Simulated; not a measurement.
# BaTiO3 (Amm2): scan of the energy under strain in Python

A script is to give a scan of the energy under strain; the system is BaTiO3 (Amm2).

All numbers are computed with the Python package of the program. Level of theory: DFT LDA, plane waves, PAW.

### 1 The structure

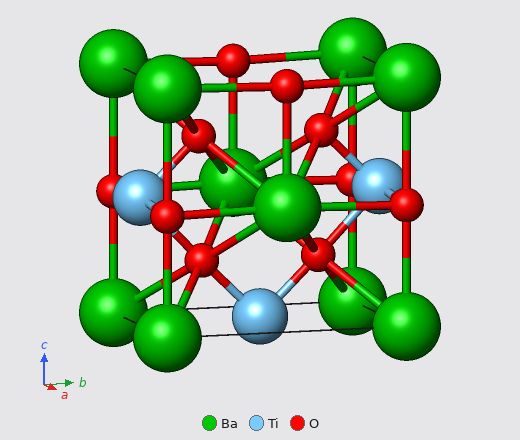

The starting structure, viewed slightly off an axis; barium green, titanium blue, oxygen red. The cell is the conventional one. Atoms on cell faces are repeated.

The script holds or builds the structure itself.

### 2 Script

The input, batio3_strain.py:

```python
import dft as az
import numpy as np
from tabulate import tabulate

VECTORS = np.array([
    [3.9855, 0.0, 0.0],
    [0.0, 2.8369, 2.84515],
    [0.0, -2.8369, 2.84515],
])
SITES = [
    ("Ba", (0.0, 0.0, 0.0)),
    ("Ti", (0.5, 0.5124, 0.5124)),
    ("O", (0.0, 0.4874, 0.4874)),
    ("O", (0.5, 0.50524, 0.99184)),
    ("O", (0.5, 0.99184, 0.50524)),
]


def crystal_on(cell):
    crystal = az.Crystal(lattice=az.Lattice.of(cell))
    for symbol, position in SITES:
        crystal = crystal.atom(symbol, position)
    return crystal

values = np.linspace(-0.01, 0.01, 7)
energies = []
for d in values:
    strain = np.diag([0, 0, d])
    cell = VECTORS @ (np.eye(3) + strain)
    model = (
        crystal_on(cell).calculation()
        .functional("lda")
        .basis(31 * az.Ry)
        .occupations("gaussian", width=0.05)
        .kpoints(6, 6, 6)
    )
    data = model.run(threads=1, pin="off").report
    energies.append(data["free_energy_ev"] / len(SITES))
    print(f"d = {d:+.4f}  F = {energies[-1]:.5f} eV/atom")
energies = np.array(energies)

print(tabulate(zip(values, 1000 * (energies - energies.min())), headers=["strain", "dE (meV/atom)"], floatfmt=".3f"))
curvature = 2 * np.polyfit(values, energies, 3)[1]
volume = abs(np.linalg.det(VECTORS)) / len(SITES)
print(f"d2E/dd2 over the volume: {curvature / volume * 160.21766:.1f} GPa")
```

### 3 The input behind the calls

The package turns the script's settings into the engine's input (first run):

```yaml
crystal:
  lattice:
    - [3.9855, 0.0, 0.0]
    - [0.0, 2.8369, 2.8166984999999998]
    - [0.0, -2.8369, 2.8166984999999998]
  atoms:
    - { symbol: Ba, position: [0.0, 0.0, 0.0] }
    - { symbol: Ti, position: [0.5, 0.5124, 0.5124] }
    - { symbol: O, position: [0.0, 0.4874, 0.4874] }
    - { symbol: O, position: [0.5, 0.50524, 0.99184] }
    - { symbol: O, position: [0.5, 0.99184, 0.50524] }
basis:
  ecutwfc: 421.77648681281397
kpoints:
  mp_grid:
    grid: [6, 6, 6]
hamiltonian:
  xc: lda
scf:
  occupations:
    method: gaussian
    width: 0.05
```

### 4 Running it

On the command line:

```bash
> python batio3_strain.py
```

The log of the run:

```text
d = -0.0100  F = -1980.88618 eV/atom
d = -0.0067  F = -1980.88444 eV/atom
d = -0.0033  F = -1980.88241 eV/atom
d = +0.0000  F = -1980.88010 eV/atom
d = +0.0033  F = -1980.87753 eV/atom
d = +0.0067  F = -1980.87473 eV/atom
d = +0.0100  F = -1980.87163 eV/atom
  strain    dE (meV/atom)
--------  ---------------
  -0.010            0.000
  -0.007            1.740
  -0.003            3.774
   0.000            6.081
   0.003            8.646
   0.007           11.456
   0.010           14.549
d2E/dd2 over the volume: 297.9 GPa
```

Run time: 59 s. Hardware: 1 thread of Arm Neoverse V1, shared host; peak memory 0.47 GiB.

### 5 What changed from run to run

The engine's inputs for some of the other runs:

Run 3, against run 1:

```diff
@@ -4,2 +4,2 @@
-    - [0.0, 2.8369, 2.8166984999999998]
-    - [0.0, -2.8369, 2.8166984999999998]
+    - [0.0, 2.8369, 2.8356661666666665]
+    - [0.0, -2.8369, 2.8356661666666665]
```

Run 4, against run 1:

```diff
@@ -4,2 +4,2 @@
-    - [0.0, 2.8369, 2.8166984999999998]
-    - [0.0, -2.8369, 2.8166984999999998]
+    - [0.0, 2.8369, 2.84515]
+    - [0.0, -2.8369, 2.84515]
```

Run 7, against run 1:

```diff
@@ -4,2 +4,2 @@
-    - [0.0, 2.8369, 2.8166984999999998]
-    - [0.0, -2.8369, 2.8166984999999998]
+    - [0.0, 2.8369, 2.8736015]
+    - [0.0, -2.8369, 2.8736015]
```

### 6 What each run gave

From the records of these 7 runs:

| run | strain | energy from run 1 (meV/atom) | SCF cycles | CPU time (s) |
| --- | --- | --- | --- | --- |
| 1 | -0.010 | 0.00 | 6 | 8.4 |
| 2 | -0.007 | 1.74 | 6 | 8.2 |
| 3 | -0.003 | 3.77 | 6 | 8.6 |
| 4 | 0.000 | 6.08 | 6 | 8.8 |
| 5 | 0.003 | 8.65 | 6 | 8.4 |
| 6 | 0.007 | 11.46 | 6 | 7.7 |
| 7 | 0.010 | 14.55 | 6 | 7.5 |

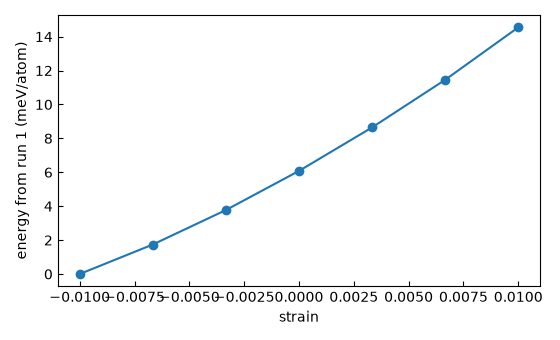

Energy against strain; lines join the points.

### 7 What came out

| quantity | value |
| --- | --- |
| curvature under the strain | 297.9 GPa |
| runs compared | 7 |
| range of energy | 14.55 meV/atom |
| lowest point, strain | -0.010 |

**Reading.** Against the unstrained cell the energy per atom changes by -6.08 meV at one end of the scan and +8.47 meV at the other, and its second derivative over the volume is 297.9 GPa. The minimum lies outside the range, as the cell stands under stress. The run is spin-unpolarised. The curvature belongs to this strain pattern and to the cell's stress; it equals a single elastic constant only for simple patterns. The ions keep their fractional positions (clamped ions).
